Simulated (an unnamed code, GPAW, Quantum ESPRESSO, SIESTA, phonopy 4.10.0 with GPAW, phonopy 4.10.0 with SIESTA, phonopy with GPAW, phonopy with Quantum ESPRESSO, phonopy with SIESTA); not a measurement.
# Mg2Ge (Fm-3m): modes at Γ in several programs, part 2 of 2

Is this structure of Mg2Ge (Fm-3m) stable at the zone centre, and do the programs agree?

Quantum ESPRESSO 7.5; DFT LDA, scalar-relativistic, plane waves, JTH PAW pseudopotentials (first level; the others are named where they enter).

So far, highest optical zone-centre mode (no LO-TO term) (cm⁻¹): step 5 (force constants by phonopy, Quantum ESPRESSO LDA (own cell)) 259.

The database entry behind the starting cell differs from later determinations by our own check (0.1 to 0.3 % short, probably kX units), so it need not match the best structure at ambient conditions.

### Step 8. From forces to phonons, GPAW LDA (own cell)

Level of this step: DFT LDA, scalar-relativistic, plane waves, GPAW PAW setups (phonopy 4.10.0 with GPAW).

File phonons.py:

```python
import numpy as np
import phonopy

ph = phonopy.load('phonopy_disp.yaml', produce_fc=False, is_nac=False)
f = np.load('forces.npy')
ph.forces = f - f.mean(axis=1, keepdims=True)
ph.produce_force_constants()
ph.symmetrize_force_constants()
ph.run_qpoints([[0, 0, 0]])
print('THz', np.round(ph.qpoints.frequencies[0], 3))
ph.set_irreps([0, 0, 0], degeneracy_tolerance=0.05)
ph.show_irreps()
```

Started as:

```bash
$ python phonons.py
```

Output:

```text
THz [0.    0.    0.    6.641 6.641 6.641 7.714 7.714 7.714]

-------------------------------
  Irreducible representations
-------------------------------
q-point: [0. 0. 0.]
Point group: m-3m
Point group at q-point: m-3m

Original rotation matrices:

     1         2         3         4         5         6
 --------  --------  --------  --------  --------  --------
  1  0  0  -1  0  0   1  1  1  -1 -1 -1   0  1  0   0 -1  0
  0  1  0   0 -1  0   0  0 -1   0  0  1   1  0  0  -1  0  0
  0  0  1   0  0 -1  -1  0  0   1  0  0  -1 -1 -1   1  1  1

     7         8         9        10        11        12
 --------  --------  --------  --------  --------  --------
  0  0 -1   0  0  1  -1 -1 -1   1  1  1   0 -1  0   0  1  0
  1  1  1  -1 -1 -1   0  0  1   0  0 -1  -1  0  0   1  0  0
  0 -1  0   0  1  0   0  1  0   0 -1  0   0  0 -1   0  0  1

    13        14        15        16        17        18
 --------  --------  --------  --------  --------  --------
  0  0  1   0  0 -1  -1  0  0   1  0  0   0  0  1   0  0 -1
 -1 -1 -1   1  1  1   0 -1  0   0  1  0   1  0  0  -1  0  0
  1  0  0  -1  0  0   1  1  1  -1 -1 -1   0  1  0   0 -1  0

    19        20        21        22        23        24
 --------  --------  --------  --------  --------  --------
 -1  0  0   1  0  0  -1 -1 -1   1  1  1   0 -1  0   0  1  0
  1  1  1  -1 -1 -1   0  1  0   0 -1  0   0  0 -1   0  0  1
  0  0 -1   0  0  1   1  0  0  -1  0  0   1  1  1  -1 -1 -1

    25        26        27        28        29        30
 --------  --------  --------  --------  --------  --------
  0  1  0   0 -1  0   0  0 -1   0  0  1   1  0  0  -1  0  0
 -1 -1 -1   1  1  1   0 -1  0   0  1  0   0  0  1   0  0 -1
  0  0  1   0  0 -1  -1  0  0   1  0  0  -1 -1 -1   1  1  1

    31        32        33        34        35        36
 --------  --------  --------  --------  --------  --------
  1  1  1  -1 -1 -1   0  1  0   0 -1  0   0  0 -1   0  0  1
[...]
37        38        39        40        41        42
 --------  --------  --------  --------  --------  --------
[...]
43        44        45        46        47        48
 --------  --------  --------  --------  --------  --------
[...]
Transformation matrix:

 0.000  0.500  0.500
 0.500  0.000  0.500
 0.500  0.500  0.000

Rotation matrices after transformation matrix:

     E         i        C4        S4       C4^2       sgh
 --------  --------  --------  --------  --------  --------
[...]
C4        S4       C4^2       sgh       C2        sgd
 --------  --------  --------  --------  --------  --------
[...]
C4^2       sgh       C2        sgd       C3        S6
 --------  --------  --------  --------  --------  --------
[...]
C2        sgd       C3        S6        C4        S4
 --------  --------  --------  --------  --------  --------
[...]
C3        S6        C2        sgd       C3        S6
 --------  --------  --------  --------  --------  --------
[...]
C4        S4        C3        S6        C4        S4
 --------  --------  --------  --------  --------  --------
[...]
0  1  0   0 -1  0   0  0  1   0  0 -1   0  0  1   0  0 -1
  1  0  0  -1  0  0   1  0  0  -1  0  0   0 -1  0   0  1  0

    C3        S6        C2        sgd       C3        S6
 --------  --------  --------  --------  --------  --------
  0 -1  0   0  1  0  -1  0  0   1  0  0   0 -1  0   0  1  0
  0  0  1   0  0 -1   0  0  1   0  0 -1   0  0 -1   0  0  1
 -1  0  0   1  0  0   0  1  0   0 -1  0   1  0  0  -1  0  0

    C2        sgd       C3        S6        C4        S4
 --------  --------  --------  --------  --------  --------
 -1  0  0   1  0  0   0  1  0   0 -1  0   1  0  0  -1  0  0
  0  0 -1   0  0  1   0  0 -1   0  0  1   0  0 -1   0  0  1
  0 -1  0   0  1  0  -1  0  0   1  0  0   0  1  0   0 -1  0

Character table:

  1 (  -0.000): T1u
    ( 3,   0.0) ( 3, 180.0) ( 1,   0.0) ( 1, 180.0) ( 1, 180.0) ( 1,   0.0)
    ( 1,   0.0) ( 1, 180.0) ( 1, 180.0) ( 1,   0.0) ( 1, 180.0) ( 1,   0.0)
    ( 1, 180.0) ( 1,   0.0) ( 1, 180.0) ( 1,   0.0) ( 0,   0.0) ( 0,   0.0)
    ( 1, 180.0) ( 1,   0.0) ( 0,   0.0) ( 0,   0.0) ( 1,   0.0) ( 1, 180.0)
    ( 0,   0.0) ( 0,   0.0) ( 1, 180.0) ( 1,   0.0) ( 0,   0.0) ( 0,   0.0)
    ( 1,   0.0) ( 1, 180.0) ( 0,   0.0) ( 0,   0.0) ( 1,   0.0) ( 1, 180.0)
    ( 0,   0.0) ( 0,   0.0) ( 1, 180.0) ( 1,   0.0) ( 0,   0.0) ( 0,   0.0)
    ( 1, 180.0) ( 1,   0.0) ( 0,   0.0) ( 0,   0.0) ( 1,   0.0) ( 1, 180.0)

  4 (   6.641): T1u
    ( 3,   0.0) ( 3, 180.0) ( 1,   0.0) ( 1, 180.0) ( 1, 180.0) ( 1,   0.0)
    ( 1,   0.0) ( 1, 180.0) ( 1, 180.0) ( 1,   0.0) ( 1, 180.0) ( 1,   0.0)
    ( 1, 180.0) ( 1,   0.0) ( 1, 180.0) ( 1,   0.0) ( 0,   0.0) ( 0,   0.0)
    ( 1, 180.0) ( 1,   0.0) ( 0,   0.0) ( 0,   0.0) ( 1,   0.0) ( 1, 180.0)
    ( 0,   0.0) ( 0,   0.0) ( 1, 180.0) ( 1,   0.0) ( 0,   0.0) ( 0,   0.0)
    ( 1,   0.0) ( 1, 180.0) ( 0,   0.0) ( 0,   0.0) ( 1,   0.0) ( 1, 180.0)
    ( 0,   0.0) ( 0,   0.0) ( 1, 180.0) ( 1,   0.0) ( 0,   0.0) ( 0,   0.0)
    ( 1, 180.0) ( 1,   0.0) ( 0,   0.0) ( 0,   0.0) ( 1,   0.0) ( 1, 180.0)

  7 (   7.714): T2g
    ( 3,   0.0) ( 3,   0.0) ( 1, 180.0) ( 1, 180.0) ( 1, 180.0) ( 1, 180.0)
    ( 1, 180.0) ( 1, 180.0) ( 1, 180.0) ( 1, 180.0) ( 1,   0.0) ( 1,   0.0)
    ( 1, 180.0) ( 1, 180.0) ( 1,   0.0) ( 1,   0.0) ( 0,   0.0) ( 0,   0.0)
    ( 1,   0.0) ( 1,   0.0) ( 0,   0.0) ( 0,   0.0) ( 1, 180.0) ( 1, 180.0)
    ( 0,   0.0) ( 0,   0.0) ( 1,   0.0) ( 1,   0.0) ( 0,   0.0) ( 0,   0.0)
    ( 1, 180.0) ( 1, 180.0) ( 0,   0.0) ( 0,   0.0) ( 1, 180.0) ( 1, 180.0)
    ( 0,   0.0) ( 0,   0.0) ( 1,   0.0) ( 1,   0.0) ( 0,   0.0) ( 0,   0.0)
    ( 1,   0.0) ( 1,   0.0) ( 0,   0.0) ( 0,   0.0) ( 1, 180.0) ( 1, 180.0)
```

Worked out from the results:

* highest optical zone-centre mode (no LO-TO term): 257.3 cm⁻¹
* lowest optical zone-centre mode: 221.5 cm⁻¹

No LO-TO term; unit eigenvectors of the mass-weighted matrix. The modes at Γ (shares of kinetic energy by element, %):

```csv
mode,frequency (cm⁻¹),symmetry,Mg %,Ge %
1,0.0,T1u,40,60
2,0.0,T1u,40,60
3,0.0,T1u,40,60
4,221.5,T1u,60,40
5,221.5,T1u,60,40
6,221.5,T1u,60,40
7,257.3,T2g,100,0
8,257.3,T2g,100,0
9,257.3,T2g,100,0
```

The highest optical mode goes from 258.6 cm⁻¹ in the first level to 257.3 cm⁻¹, in a cell 0.2 % larger.

### Step 9. Side by side: Quantum ESPRESSO LDA JTH PAW 50 (own cell) and GPAW LDA 650 (own cell)

Modes are matched by rank at each shared wavevector, so modes of unlike symmetry can be paired where their order differs.

Numbers from this step:

| Item | Value |
| --- | --- |
| root-mean-square difference | 1.06 cm⁻¹ |
| largest difference | 1.31 cm⁻¹ |

Mode numbers are those of the first run; the acoustic modes at Γ are left out. Frequencies side by side, by row:

```csv
q (reciprocal lattice),mode,Quantum ESPRESSO LDA JTH PAW 50 (own cell) (cm⁻¹),GPAW LDA 650 (own cell) (cm⁻¹)
0 0 0,4,222.3,221.5
0 0 0,5,222.3,221.5
0 0 0,6,222.3,221.5
0 0 0,7,258.6,257.3
0 0 0,8,258.6,257.3
0 0 0,9,258.6,257.3
```

The largest difference on the solved modes is 1.31 cm⁻¹, 0.51 % of the first level's highest frequency.

### Step 10. Relaxing the cell, SIESTA LDA DZP

A level has its own equilibrium cell, which is sought here; levels that aren't relaxed below take the first one's cell. Strictly confined atomic orbitals (DZP) keep the basis small; forces then carry an error of the basis and a ripple from the real-space grid.

This step: DFT LDA, numerical atomic orbitals (DZP), PseudoDojo norm-conserving pseudopotentials converted to PSML (SIESTA 5.4.2).

File relax.py:

```python
import os
import numpy as np
from ase.io import read, write
from ase.units import Rydberg
from ase.calculators.siesta import Siesta
from ase.calculators.siesta.parameters import Species
from ase.constraints import FixSymmetry
from ase.optimize import BFGS
from ase.filters import FrechetCellFilter

def calculator(label):
    return Siesta(label='siesta', directory=label, command='mpirun -n 4 siesta < PREFIX.fdf > PREFIX.out', xc='PW92', basis_set='DZP',
                  energy_shift=0.005 * Rydberg, mesh_cutoff=800 * Rydberg, spin='non-polarized', pseudo_path=os.path.abspath('pseudo'), symlink_pseudos=True,
                  species=[Species(symbol=e, basis_set='DZP', pseudopotential=e + '.psml') for e in ['Mg', 'Ge']],
                  fdf_arguments={'kgrid.MonkhorstPack': ['10 0 0 0.0', '0 10 0 0.0', '0 0 10 0.0'], 'SCF.DM.Tolerance': 1e-6, 'MaxSCFIterations': 200, 'SCF.MustConverge': True,
                                 'ElectronicTemperature': '0.1 eV', 'SCF.Mixer.Weight': 0.2, 'SCF.Mixer.History': 8, 'Diag.ParallelOverK': True,
                                 'Grid.CellSampling': ['0.5 0.5 0.0', '0.5 0.0 0.5', '0.0 0.5 0.5']})

atoms = read('POSCAR')
atoms.set_constraint(FixSymmetry(atoms, symprec=1e-3))
atoms.calc = calculator('relax')
opt = BFGS(FrechetCellFilter(atoms), trajectory='relax.traj')
if not opt.run(fmax=0.002, steps=80):
    raise RuntimeError('relaxation not converged')
print('cell', atoms.cell.cellpar().round(4), 'volume per atom', round(atoms.get_volume() / len(atoms), 4))
```

File POSCAR:

```
Mg Ge
 1.0000000000000000
     0.0000000000000000    3.1449831000000015    3.1449831000000015
     3.1449831000000015    0.0000000000000000    3.1449831000000015
     3.1449831000000015    3.1449831000000010    0.0000000000000000
 Mg  Ge 
   2   1
Direct
  0.2500000000000000  0.2500000000000001  0.2500000000000000
  0.7500000000000000  0.7500000000000001  0.7499999999999999
  0.0000000000000000  0.0000000000000000 -0.0000000000000000
```

Started as:

```bash
$ python relax.py
```

Output:

```text
[clock times left out]
Step          Energy          fmax
BFGS:    0    -5652.968277        0.293875
BFGS:    1    -5652.971784        0.263287
BFGS:    2    -5652.986680        0.017535
BFGS:    3    -5652.986750        0.001777
cell [ 4.5118  4.5118  4.5118 60.     60.     60.    ] volume per atom 21.6471
```

Step by step:

```csv
step,energy less that of the first step (eV),largest force (eV/Å),volume (Å³)
1,0.0000,0.0000,62.21
2,-0.0035,0.0001,62.48
3,-0.0184,0.0001,64.77
4,-0.0185,0.0001,64.94
```

```csv
"conventional cell, symmetrised",before,after,change
a (Å),6.290,6.381,+1.4 %
b (Å),6.290,6.381,+1.4 %
c (Å),6.290,6.381,+1.4 %
volume (Å³/atom),20.74,21.65,+4.4 %
```

The relaxed structure:

```
Mg Ge
1.0
     0.00000    3.19029    3.19029
     3.19029    0.00000    3.19029
     3.19029    3.19029    0.00000
Mg Ge
2 1
Direct
  0.25000 0.25000 0.25000
  0.75000 0.75000 0.75000
  0.00000 0.00000 0.00000
```

Worked out from the results:

```yaml
volume_per_atom: 21.65 Å³
```

Its volume is 4.4 % above that of the first level, more than one functional should allow: the basis or the potentials of one of the two are at fault.

### Step 11. Displaced cells, SIESTA LDA DZP (own cell)

File forces.py:

```python
import os
import numpy as np
from ase.io import read, write
from ase.units import Rydberg
from ase.calculators.siesta import Siesta
from ase.calculators.siesta.parameters import Species
from glob import glob

def calculator(label):
    return Siesta(label='siesta', directory=label, command='mpirun -n 4 siesta < PREFIX.fdf > PREFIX.out', xc='PW92', basis_set='DZP',
                  energy_shift=0.005 * Rydberg, mesh_cutoff=800 * Rydberg, spin='non-polarized', pseudo_path=os.path.abspath('pseudo'), symlink_pseudos=True,
                  species=[Species(symbol=e, basis_set='DZP', pseudopotential=e + '.psml') for e in ['Mg', 'Ge']],
                  fdf_arguments={'kgrid.MonkhorstPack': ['10 0 0 0.0', '0 10 0 0.0', '0 0 10 0.0'], 'SCF.DM.Tolerance': 1e-6, 'MaxSCFIterations': 200, 'SCF.MustConverge': True,
                                 'ElectronicTemperature': '0.1 eV', 'SCF.Mixer.Weight': 0.2, 'SCF.Mixer.History': 8, 'Diag.ParallelOverK': True,
                                 'Grid.CellSampling': ['0.5 0.5 0.0', '0.5 0.0 0.5', '0.0 0.5 0.5']})

forces = []
for name in sorted(glob('POSCAR-*')):
    atoms = read(name, format='vasp')
    atoms.calc = calculator(name.replace('POSCAR', 'disp'))
    forces.append(atoms.get_forces())
    print(name, 'energy', round(atoms.get_potential_energy(), 6), 'eV  largest force', round(float(abs(forces[-1]).max()), 5), 'eV/A', flush=True)
np.save('forces.npy', np.array(forces))
```

File POSCAR:

```
Mg Ge
 1.0000000000000000
     0.0000000000000000    3.1902926999999988    3.1902927000000005
     3.1902926999999992    0.0000000000000000    3.1902927000000001
     3.1902926999999992    3.1902926999999988    0.0000000000000000
 Mg  Ge 
   2   1
Direct
  0.2500000000000001  0.2500000000000000  0.2500000000000000
  0.7500000000000000  0.7500000000000001  0.7499999999999999
  0.0000000000000000  0.0000000000000000  0.0000000000000000
```

File displace.py:

```python
import phonopy
from phonopy.interface.calculator import read_crystal_structure, write_supercells_with_displacements

cell, info = read_crystal_structure('POSCAR', interface_mode='vasp')
ph = phonopy.Phonopy(cell, supercell_matrix=[1, 1, 1], primitive_matrix='P')
ph.generate_displacements(distance=0.02)
write_supercells_with_displacements('vasp', ph.supercell, ph.supercells_with_displacements)
ph.save('phonopy_disp.yaml')
print(len(ph.supercells_with_displacements), 'displaced supercells of', len(ph.supercell), 'atoms')
```

Started as:

```bash
$ python displace.py
$ python forces.py
```

Output:

```text
POSCAR-001 energy -5652.979308 eV  largest force 0.06764 eV/A
POSCAR-002 energy -5652.979275 eV  largest force 0.07164 eV/A
```

Numbers from this step:

```
net force left over, by displaced cell : 9.00e-5, 1.70e-4 eV/Å
```

The largest force components lie between 0.068 and 0.072 eV/Å.

### Step 12. From forces to phonons, SIESTA LDA DZP (own cell)

phonons.py is that of step 8.

Started as:

```bash
$ python phonons.py
```

Output:

```text
THz [-0.     0.     0.     6.521  6.521  6.521  8.412  8.412  8.412]

-------------------------------
  Irreducible representations
-------------------------------
q-point: [0. 0. 0.]
Point group: m-3m
Point group at q-point: m-3m

Original rotation matrices:

     1         2         3         4         5         6
 --------  --------  --------  --------  --------  --------
  1  0  0  -1  0  0   1  1  1  -1 -1 -1   0  1  0   0 -1  0
  0  1  0   0 -1  0   0  0 -1   0  0  1   1  0  0  -1  0  0
  0  0  1   0  0 -1  -1  0  0   1  0  0  -1 -1 -1   1  1  1

     7         8         9        10        11        12
 --------  --------  --------  --------  --------  --------
[...]
13        14        15        16        17        18
 --------  --------  --------  --------  --------  --------
[...]
37        38        39        40        41        42
[...]
43        44        45        46        47        48
[...]
Transformation matrix:

 0.000  0.500  0.500
 0.500  0.000  0.500
 0.500  0.500  0.000

[...]
C4        S4       C4^2       sgh       C2        sgd
[...]
C4^2       sgh       C2        sgd       C3        S6
[...]
C2        sgd       C3        S6        C4        S4
[...]
C3        S6        C2        sgd       C3        S6
[...]
C4        S4        C3        S6        C4        S4
[...]
C3        S6        C2        sgd       C3        S6
 --------  --------  --------  --------  --------  --------
[...]
C2        sgd       C3        S6        C4        S4
 --------  --------  --------  --------  --------  --------
[...]
0  0 -1   0  0  1   0  0 -1   0  0  1   0  0 -1   0  0  1
  0 -1  0   0  1  0  -1  0  0   1  0  0   0  1  0   0 -1  0

Character table:

  1 (  -0.000): T1u
    ( 3,   0.0) ( 3, 180.0) ( 1,   0.0) ( 1, 180.0) ( 1, 180.0) ( 1,   0.0)
    ( 1,   0.0) ( 1, 180.0) ( 1, 180.0) ( 1,   0.0) ( 1, 180.0) ( 1,   0.0)
    ( 1, 180.0) ( 1,   0.0) ( 1, 180.0) ( 1,   0.0) ( 0,   0.0) ( 0,   0.0)
[...]
4 (   6.521): T1u
[...]
7 (   8.412): T2g
[...]
( 0,   0.0) ( 0,   0.0) ( 1,   0.0) ( 1,   0.0) ( 0,   0.0) ( 0,   0.0)
    ( 1,   0.0) ( 1,   0.0) ( 0,   0.0) ( 0,   0.0) ( 1, 180.0) ( 1, 180.0)
```

Worked out from the results:

```yaml
highest_optical_zone_centre_mode_no_lo_to_term: 280.6 cm⁻¹
lowest_optical_zone_centre_mode: 217.5 cm⁻¹
```

No LO-TO term; unit eigenvectors of the mass-weighted matrix. Modes at Γ, with each element's share of the kinetic energy:

```csv
mode,frequency (cm⁻¹),symmetry,Mg %,Ge %
1,0.0,T1u,40,60
2,0.0,T1u,40,60
3,0.0,T1u,40,60
4,217.5,T1u,60,40
5,217.5,T1u,60,40
6,217.5,T1u,60,40
7,280.6,T2g,100,0
8,280.6,T2g,100,0
9,280.6,T2g,100,0
```

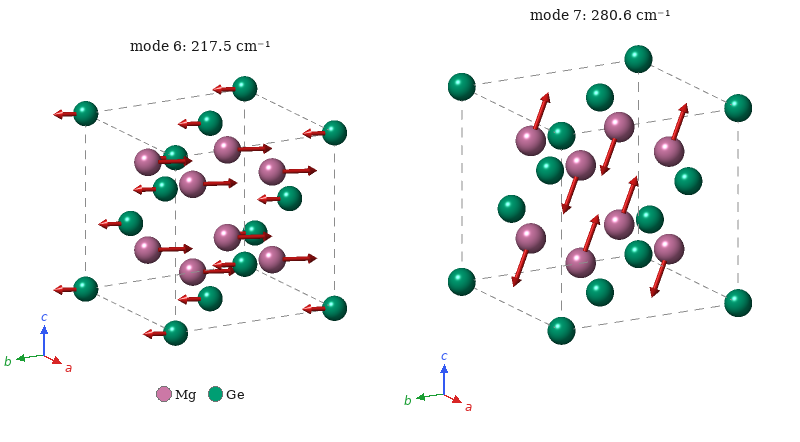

Displacement patterns of modes 6 and 7 at Γ; arrows are exaggerated. Some periodic images of atoms are drawn too.

The highest optical mode goes from 259 cm⁻¹ in the first level to 281 cm⁻¹, in a cell 4.4 % larger.

### Step 13. Side by side: Quantum ESPRESSO LDA JTH PAW 50 (own cell) and SIESTA LDA DZP (own cell)

Worked out from the results:

```
root-mean-square difference : 15.89 cm⁻¹
largest difference          : 21.96 cm⁻¹
```

Optical modes, paired by symmetry label. Frequencies side by side, by row:

```csv
q (reciprocal lattice),mode,Quantum ESPRESSO LDA JTH PAW 50 (own cell) (cm⁻¹),SIESTA LDA DZP (own cell) (cm⁻¹)
0 0 0,4,222.3,217.5
0 0 0,5,222.3,217.5
0 0 0,6,222.3,217.5
0 0 0,7,258.6,280.6
0 0 0,8,258.6,280.6
0 0 0,9,258.6,280.6
```

The largest difference on the solved modes is 22.0 cm⁻¹, 8.5 % of the first level's highest frequency, on a mode that goes from 259 to 281 cm⁻¹.

### Step 14. The ladder

Results are set side by side.

Optical modes at the zone centre, no LO-TO term. Levels:

```csv
level,volume (Å³/atom),highest (cm⁻¹),median (cm⁻¹),lowest optical (cm⁻¹),imaginary modes
Quantum ESPRESSO LDA JTH PAW 50 (own cell),20.74,258.6,240.4,222.3,0
GPAW LDA 650 (own cell),20.78,257.3,239.4,221.5,0
SIESTA LDA DZP (own cell),21.65,280.6,249,217.5,0
```

The highest mode spans 257.3 to 280.6 cm⁻¹ over the rows.

### Step 15. Summary of results

| Property | Result |
| --- | --- |
| space group after relaxation | Fm-3m |
| highest and lowest optical mode, Quantum ESPRESSO LDA JTH PAW 50 (own cell) | 259 and 222 cm⁻¹ |
| highest and lowest optical mode, GPAW LDA 650 (own cell) | 257 and 222 cm⁻¹ |
| highest and lowest optical mode, SIESTA LDA DZP (own cell) | 281 and 218 cm⁻¹ |
| highest optical zone-centre mode (no LO-TO term) (first level) | 258.6 cm⁻¹ |

What this shows: With Quantum ESPRESSO LDA the optical modes of Mg2Ge at the zone centre run from 222 to 259 cm⁻¹, so it is stable at Γ. Without the LO-TO term the highest polar mode is the transverse one. Each in its own relaxed cell, GPAW LDA 650 misses Quantum ESPRESSO LDA JTH PAW 50 by 0.41 %, and SIESTA LDA DZP, the farthest, misses it by 6.1 % of its highest frequency (root mean square). GPAW LDA 650 (own cell) and SIESTA LDA DZP (own cell) stand 6.5 % apart by the same measure. Where modes are paired by rank, a crossing of modes can hide larger changes than these shares show. No row of the table has an imaginary mode at the zone centre; other wavevectors were not solved. No LO-TO term was added to the displaced-cell results, so polar modes near Γ lack their splitting. These are harmonic frequencies at zero temperature: anharmonic shifts and linewidths and thermal expansion are left out. The unnamed code's run uses PAW files made for PBE under another functional. The electrons are smeared by 0.1 eV in the forces, which acts like an electron temperature; in a metal or semimetal, modes can move by several per cent with it and with the k mesh.

[Host names and launcher messages were left out of these logs when they were recorded.]

[Logs are printed without paths, hosts, clocks, repeated set-up lines and the standing remarks that a program may print on its own settings, such as how far it seeks lower states.]

[Hosts, paths, dates, database ids (printed as entryN), source tags and the programs' standing remarks are cut or masked in the printed files.]
